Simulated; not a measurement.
Single-point calculation, with input and output: MoC63 (part 1 of 2)

- system: MoC63 (defect cell, 64 atoms in the cell)
- method: DFT PBE, scalar-relativistic, plane waves, PAW, spin-polarised

The structure derives from an entry of the Crystallography Open Database.

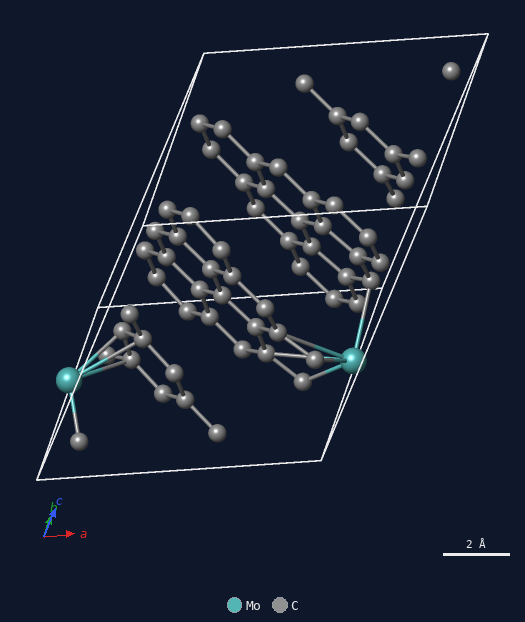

Fig. 1: The structure (ball-and-stick view of the cell of the calculation, seen at an oblique angle). An atom can appear more than once, as a periodic image.

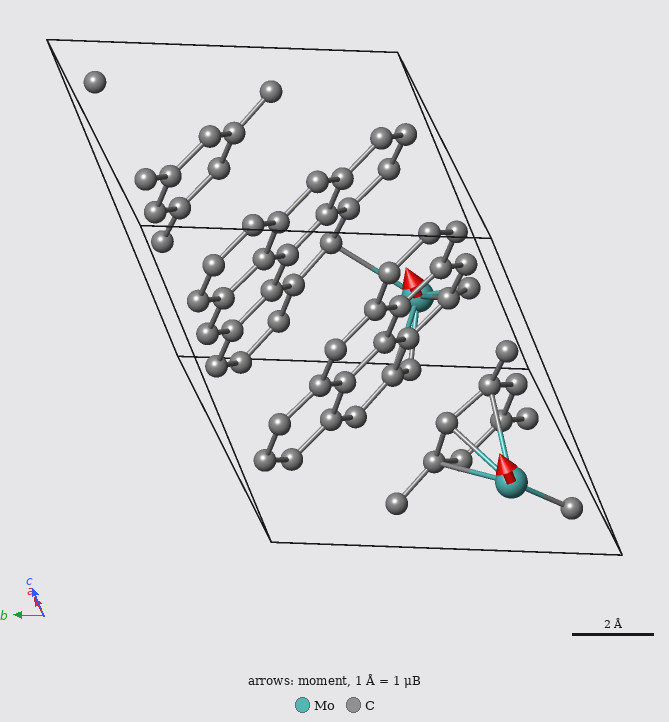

Fig. 2: Magnetic moments of the sites as red arrows (ball-and-stick view of the cell of the calculation, seen at an oblique angle); small moments hardly show. The run is collinear, so the axis drawn is arbitrary. Site moments: Mo1 (0.81 μB). They are counted near the atoms and needn't add up to the moment of the cell. Atoms are counted from 1 in the order of the input.

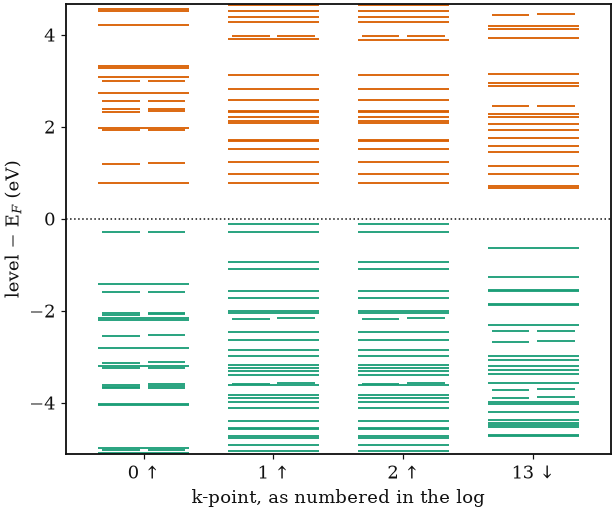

Fig. 3: Kohn–Sham levels near the Fermi level (dotted) at the few k-points that the log prints; levels within 0.02 eV of each other stand side by side. Among these points the highest filled and lowest empty levels are 0.77 eV apart; the gap on the full mesh, 0.19 eV, has an edge at a point that isn't printed.

These pictures come from the run below.

## Input
```yaml
crystal:
  lattice:
    - [-4.912115, -2.836011, 6.694023]
    - [4.912115, -2.836011, 6.694023]
    - [0.0, 5.672022, 6.694023]
  atoms:
    - { symbol: Mo, position: [0.9759177711, 0.2342598517, 0.2349809489], spin: 0.81 }
    - { symbol: C, position: [0.4233116489, 0.1683651109, 0.1689280068], spin: 0.01 }
    - { symbol: C, position: [0.6570791724, 0.4175050046, 0.1643845403], spin: 0.02 }
    - { symbol: C, position: [0.9224917101, 0.6695225504, 0.1690403221], spin: 0.01 }
    - { symbol: C, position: [0.6571134205, 0.1635831608, 0.4183695032], spin: 0.02 }
    - { symbol: C, position: [0.9262549336, 0.4241604189, 0.4247262073] }
    - { symbol: C, position: [0.9225425565, 0.1685278666, 0.6701468394], spin: 0.01 }
    - { symbol: C, position: [0.1779131306, 0.4237886559, 0.1723849161] }
    - { symbol: C, position: [0.4064258488, 0.6607015475, 0.1621724958], spin: 0.01 }
    - { symbol: C, position: [0.6695327592, 0.9155694061, 0.1662619941] }
    - { symbol: C, position: [0.1780199514, 0.1718835453, 0.4244617376] }
    - { symbol: C, position: [0.4092288213, 0.4135447092, 0.414411894], spin: 0.01 }
    - { symbol: C, position: [0.6689224698, 0.6652635931, 0.4157609182] }
    - { symbol: C, position: [0.9098994982, 0.9115233221, 0.4185950416], spin: 0.02 }
    - { symbol: C, position: [0.4063900491, 0.1612779305, 0.6615253775], spin: 0.01 }
    - { symbol: C, position: [0.6688975233, 0.4152045956, 0.6658036696] }
    - { symbol: C, position: [0.9071267434, 0.6604508875, 0.6613139638], spin: 0.01 }
    - { symbol: C, position: [0.6694755549, 0.1656598372, 0.9160822789] }
    - { symbol: C, position: [0.909840153, 0.4176786739, 0.9123311211], spin: 0.02 }
    - { symbol: C, position: [0.164405548, 0.9125610816, 0.1654689056], spin: 0.02 }
    - { symbol: C, position: [0.1596329355, 0.6635542283, 0.4145508678], spin: 0.01 }
    - { symbol: C, position: [0.4191411101, 0.9148755139, 0.4156553448] }
    - { symbol: C, position: [0.1595685686, 0.4136189919, 0.6643648134], spin: 0.01 }
    - { symbol: C, position: [0.4166061582, 0.6626301721, 0.6631817761] }
    - { symbol: C, position: [0.6553470348, 0.9094068173, 0.6612516774], spin: 0.02 }
    - { symbol: C, position: [0.1643575101, 0.1646063929, 0.9133941788], spin: 0.02 }
    - { symbol: C, position: [0.4190868536, 0.4150609913, 0.9153985605] }
    - { symbol: C, position: [0.6553409928, 0.6604322972, 0.9102496883], spin: 0.02 }
    - { symbol: C, position: [0.9196686237, 0.9155203752, 0.9160908455] }
    - { symbol: C, position: [0.1691310621, 0.9148571059, 0.6657279823] }
    - { symbol: C, position: [0.1690918671, 0.6651323339, 0.9154053192] }
    - { symbol: C, position: [0.4067338301, 0.9098283056, 0.9106770391], spin: 0.02 }
    - { symbol: C, position: [0.5867427169, 0.0826837009, 0.0832426308] }
    - { symbol: C, position: [0.8290291569, 0.3520365036, 0.0840077421], spin: -0.03 }
    - { symbol: C, position: [0.8290909104, 0.0831998496, 0.3529743542], spin: -0.03 }
    - { symbol: C, position: [0.0993831813, 0.08498712, 0.0858478316], spin: -0.03 }
    - { symbol: C, position: [0.340507934, 0.3356465072, 0.0857022517] }
    - { symbol: C, position: [0.5711703845, 0.5785157462, 0.077360849] }
    - { symbol: C, position: [0.8367224784, 0.8328430568, 0.0832898735] }
    - { symbol: C, position: [0.3405594233, 0.0851573689, 0.3362405841] }
    - { symbol: C, position: [0.5759050937, 0.3317687514, 0.3326068007], spin: -0.01 }
    - { symbol: C, position: [0.8392785667, 0.5867783196, 0.3364005402] }
    - { symbol: C, position: [0.5711798755, 0.0765217562, 0.5793537064] }
    - { symbol: C, position: [0.839309222, 0.3358724448, 0.5873774117] }
    - { symbol: C, position: [0.8366973061, 0.0827057028, 0.8333937364] }
    - { symbol: C, position: [0.0897353609, 0.5865034677, 0.0857539799] }
    - { symbol: C, position: [0.3247544512, 0.8260151882, 0.0779157634] }
    - { symbol: C, position: [0.0986333591, 0.3444305488, 0.3450138478] }
    - { symbol: C, position: [0.3257818105, 0.5798860868, 0.3306474229], spin: -0.01 }
    - { symbol: C, position: [0.5852052522, 0.8312498469, 0.3315093838] }
    - { symbol: C, position: [0.0898022241, 0.0852391505, 0.5871545155] }
    - { symbol: C, position: [0.325725365, 0.3297243341, 0.5806972019], spin: -0.01 }
    - { symbol: C, position: [0.5843791088, 0.5804812365, 0.5810349042] }
    - { symbol: C, position: [0.8225390612, 0.8253829254, 0.5792976568] }
    - { symbol: C, position: [0.3247145079, 0.0770413677, 0.8268522888] }
    - { symbol: C, position: [0.5851473071, 0.3309150679, 0.8317586538] }
    - { symbol: C, position: [0.822500879, 0.5784134003, 0.8262133407] }
    - { symbol: C, position: [0.0783519375, 0.830658148, 0.3331883512], spin: -0.01 }
    - { symbol: C, position: [0.075605399, 0.5797429327, 0.5806096639], spin: -0.01 }
    - { symbol: C, position: [0.334386747, 0.8303647469, 0.5809676381] }
    - { symbol: C, position: [0.0782976062, 0.3322952465, 0.8314769978], spin: -0.01 }
    - { symbol: C, position: [0.3343541428, 0.5803816982, 0.8308996568] }
    - { symbol: C, position: [0.5722784372, 0.826364592, 0.8272012678], spin: -0.01 }
    - { symbol: C, position: [0.0849198382, 0.8311960712, 0.8317635185] }
magnetization:
  spin_polarized: true
basis:
  ecutwfc: 420
  fft_grid_basis: typed
kpoints:
  mp_grid: { grid: [3, 3, 3] }
hamiltonian:
  xc: pbe
  pseudopotentials: { kind: paw }
scf:
  occupations: { method: gaussian, width: 0.05 }
  n_extra_bands: 23
output:
  forces: true
  stress: false
  eigenvalues: true
  bader: false
  write_density: false
  volumetric_format: npy
  populations: true
  band_densities: [{ e_range: [-0.7, -0.09] }, { e_range: [0.08, 0.69] }]
  dos:
    e_range: [-30, 8]
    de: 0.02
    method: { smearing: { sigma: 0.03, scheme: gaussian } }
    projected: { site_lists: { C: [C], Mo: [Mo] } }
checkpoint:
  read: start.run
  write: ck
  compress: false
  write_wavefunctions: false
  write_every: 100000
```

Run as:
```bash
dft run input.yaml --threads 4 --pin off --max-ram 10240MiB --backend cpu --events-out ev --progress --plain --runs-dir out
```

## What the program printed
```
Warning: the band count 156 (scf.n_extra_bands) hosts the net moment |M| = 0.9200 μB (N_el = 266) but caps the reachable moment at 2·n_bands − N_el = 46.0000 μB, below the 198 bands that the automatic rule leaves for it — a moment growing past the seed, or the majority channel's smearing tail, pins there with fewer empty majority states than that count leaves; raise or omit scf.n_extra_bands unless the cap is intended
Warning: checkpoint.read: spin seed differs: saved 1eccd2e56bb4…, current cd5cf5f98cae…; the loaded state replaces the seed-built initial guess (but the starting_ns of a DFT+U solve that opens without the state's occupation matrices), so the run may converge into the producing seed's basin, or, where the symmetry group that follows from this deck's starting moments and starting_ns does not hold the saved magnetisation, lose that magnetisation at its first build. Where atoms have moved since the state was saved, this difference can also decide whether moments are moved with them. A self-consistent run of this deck without the state starts from its starting moments and, under a DFT+U term, its starting_ns
scf.n_extra_bands = 23 over 133 filled bands (N_el = 266.0): the run solves 156 bands
Engine: dft, aarch64-unknown-linux-gnu
Pseudopotentials: kind: paw
Pseudopotential: Mo, paw, valence charge 14, recommended cutoff 420 eV (normal), Mo.paw
Pseudopotential: C, paw, valence charge 4, recommended cutoff 420 eV (normal), C.paw
Functional definition: PBE
  parameter kappa = 0.804
  parameter beta = 0.06672455060314922
  exchange = pbe_x(kappa = kappa, mu = beta*pi^2/3)
  correlation = pbe_c(beta = beta)
Crystal: 64 atoms, lattice volume = 559.519 Å³
Basis set: ecut = 420 eV, 10931 PW (Γ), exchange–correlation on 120×120×120 points (8 copies of the dense FFT grid, shifted against one another)
Bands: 156, of which v1, the nominal top of the filled ones, is band 133 counted from 1 (132 counted from 0)
Symmetry: 1 space group operations
Space group: P1 (ITA 1), of the structure as read, at distance tolerance 8.2e-5 Å
Magnetic group: BNS 1.1 (UNI 1), of the structure as read, at distance tolerance 8.2e-5 Å
k-points: 14 of 27 (time reversal used)
Non-local potential: Mo, projectors of the file, l = 0: 3, l = 1: 2, l = 2: 2, l = 3: 1
Non-local potential: C, projectors of the file, l = 0: 2, l = 1: 2, l = 2: 1
PAW form: soft (Blöchl's): semilocal exchange-correlation on the pseudo side does not see the compensation charge
PAW one-centre angular grid: Mo, 590 points (default); XC on 64 Gauss nodes
PAW one-centre angular grid: C, 110 points (default); XC on 64 Gauss nodes
Initial density: read from a saved state, or passed on in memory by an earlier SCF of this step, an earlier step, the calling program or the single point that the run made first
Stability of the state it starts from, as read at its close in the collinear treatment: not read negative (Ritz values of 1 − χ₀K, real part plus size of imaginary part, from 0.74 to 0.98, by its mixing steps under no symmetry); its run was given moments
Starting moments: Σ|m| = 1.24 μB on 29 of 64 sites; this step starts from the density that it was given
Initial wavefunctions: pseudopotential atomic-orbital guess
Functional: x = pbe(κ = 0.804, μ = 0.2195149727645171), c = pbe(β = 0.06672455060314922)
iter 1 solved again at ethr=7.87e-8 eV; its pass at ethr=3.10e-3 eV (dr2=2.09e-4 eV) is discarded
SCF iter   1: F=—  HF=-20757.519352 eV  |F-HF|=—  |Δ(HF+E_count)|=         —  Δρ=6.00e-7 (↑5.39e-7 ↓6.00e-7)  dr2=4.22e-9  dr2_m=1.01e-9  M=1.999 μB ∫|m|=2.713 μB  β_m=0.30  ethr=7.87e-8  ⟨swp⟩=4.9  Hψ=36345  notcnv=0  defer=3
eigensolver tolerance schedule: the retry pair's looser diagonalisation over-reported the residual by 49565.34 of it (diagonalisation noise at an unbounded share of the residual, at the tolerance the schedule requests for it); recorded, not acted on — ethr = c·dr2/N_el stays at c = 1.0e-1
preconditioner: auto → Resta (q_TF=auto, 2.410 Å⁻¹)  ε∞=5.5  [insulator: Δε(μ)=0.194 eV  Ē_g=11.844 eV  σ=0.050 eV  W_gap=0.99  n_scr=142 (ndim 8)  ℏωp=25.2 eV  f_vac=0.019  D(μ)=0.07/eV (n_scr^D=0)  ε∞_Penn≈5.5]
spin=Collinear: Resta preconditioning applied to the charge; magnetization (m = ρ↑ − ρ↓) channel mixes plain (no charge-response kernel on spin).
SCF iter   2: F=—  HF=-20757.519970 eV  |F-HF|=—  |Δ(HF+E_count)|=   6.18e-4  Δρ=4.42e-7 (↑3.72e-7 ↓4.42e-7)  dr2=7.63e-10  dr2_m=7.19e-10  M=1.999 μB ∫|m|=2.713 μB  β_m=0.39  ethr=1.59e-12  ⟨swp⟩=10.1  Hψ=19076  notcnv=0
SCF iter   3: F=-20757.519970 eV  HF=-20757.519970 eV  |F-HF|=5.20e-10  |Δ(HF+E_count)|=  5.09e-10  Δρ=3.26e-7 (↑3.12e-7 ↓3.26e-7)  dr2=2.17e-10  dr2_m=4.87e-10  M=1.999 μB ∫|m|=2.713 μB  ethr=1.00e-12  ⟨swp⟩=1.0  Hψ=9620  notcnv=0
SCF 1 converged in 3 iterations: F = -20757.519970 eV  dr2 = 2.17e-10
  greatest PAW one-centre occupation: 0.999 electrons in one spin orbital (limit 2), on the Mo atom at site 0 (counted from 0), in its partial waves of l = 0
SCF converged after 3 iterations
Magnetization: 1.9992 μB (133.9996 up, 132.0004 down)
Absolute magnetization: 2.7129 μB (∫|ρ↑−ρ↓|, with the PAW one-centre terms)
Spin contamination: 0.0440 ħ² per cell (⟨S²⟩ above its minimum at these occupations)
Per-site moments (μB) at R_I (Å): [(0.8091424285934348, 0.7979604832247252), (0.005019875713939829, 0.5832671185664468), (0.0225180998336041, 0.5782369755782228), (0.0053618767253023085, 0.5832151456177398), (0.02251422328683644, 0.5782642737904744), (0.003617379569566678, 0.5865905810516613), (0.005374004440469875, 0.5832398071224701), (0.0036645972549848296, 0.5859256130985199), (0.009864752560782383, 0.5808746773000864), (0.0043493385895496265, 0.5839988073837316), (0.0036719002096150524, 0.5859683335988116), (0.008002670799596394, 0.5814028358088952), (0.00453480788606671, 0.5842649747909583), (0.022482506549378552, 0.5780194710814709), (0.009869719634055635, 0.5808951445017928), (0.004533542889247896, 0.5843166014779775), (0.009750536419329662, 0.5808325504509189), (0.004347754135535608, 0.5840226255906378), (0.02248865562183298, 0.5780374284485511), (0.023043462596104805, 0.5785111939057802), (0.007901183982164562, 0.5813742986977574), (0.004217933664020085, 0.5842310120372322), (0.007906896684186447, 0.5813399064855997), (0.003598865035540478, 0.5848208995594016), (0.015593543105909415, 0.5825994351085633), (0.023044425089633263, 0.5785506441720223), (0.004213295991074912, 0.5842824812873377), (0.01559913278402397, 0.5825591720324832), (0.004149931013444166, 0.5840131145353998), (0.004150700967671424, 0.584386046581321), (0.004147746534755278, 0.5843860772616215), (0.015727220197498355, 0.5826338525818437), (-0.0012957916942682622, 0.5832671185664468), (-0.028970620516147627, 0.5780374284485511), (-0.028963567106673492, 0.5780194710814709), (-0.02928404570873876, 0.5785111939057802), (-0.0010314649664999891, 0.5842824812873377), (-0.003470146593027281, 0.5799635531896794), (-0.001005936673479666, 0.5832151456177398), (-0.001037868773003955, 0.5842310120372322), (-0.009192274175203656, 0.5814028358088952), (-0.0005607395454946422, 0.5842649747909583), (-0.003472295005807432, 0.5799886422162414), (-0.0005624442157888169, 0.5843166014779775), (-0.001006528894621629, 0.5832398071224701), (-0.000925957855499489, 0.5843860772616215), (-0.0038724735809410895, 0.5800877954828494), (-0.002758925289191487, 0.5907377575628107), (-0.005987657250789619, 0.5833882554896215), (-0.0012116321974599568, 0.5839988073837316), (-0.0009351372420415664, 0.584386046581321), (-0.005986487772638635, 0.5833548898136816), (-0.0012770405530069275, 0.5848208995594016), (-0.00370425480111408, 0.5800509110529155), (-0.0038664949687366823, 0.5801159671114974), (-0.001214748190763216, 0.5840226255906378), (-0.0036948874186720753, 0.5800620528683967), (-0.00926549097118727, 0.5813742986977574), (-0.005807530725500527, 0.5833463107397607), (-0.0015282359139471532, 0.5847556745847422), (-0.009263699575844227, 0.5813399064855997), (-0.001526646689273774, 0.5847750996048888), (-0.007130165182899651, 0.5825591720324832), (-0.001294700174942101, 0.5840131145353998)]
Free energy (F): -20757.519970 eV
Harris-Foulkes:  -20757.519970 eV  (|F-HF|=5.20e-10)
Internal energy: -20757.519886 eV  (E = F + TS)
E sigma→0 (E₀):  -20757.519928 eV
Entropy (-TS):   -0.000085 eV (-0.001 meV/atom)
Fermi energy:    7.693369 eV
--- Per-component energies (eV) ---
  E_band       = -622.977899
  E_kinetic    = 6210.772160
  E_local      = -11102.628787  (includes V_loc(G=0)·N_el)
  E_nonlocal   = 1875.376474
  E_hartree    = 3480.039701
  E_xc         = -3218.997892
  E_vxc        = -3988.452869  (∫ρ·V_xc dr)
  E_paw        = -9464.308380  (= ΣΔE_a)
  E_vpaw       = -578.124549  (= ΣTr[D̂ρ^β])
  E_aug_tail   = 0.000565  (compensation charges beyond the density's cutoff)
  E_ewald      = -8537.773726
  E_smearing   = -0.000085  (= −TS)
  E_closure    = 0.000000  (closes the sum)
  Σ components = -20757.519970   (vs F -20757.519970, Δ=0.00e0)
```

Timing: the run behind this (64 atoms in its input, 3 SCF iterations) took 4.4 min (wall time) on 4 threads of Arm Neoverse N1, with a peak memory of 2.9 GiB. The machine was shared, and the program was a development build.
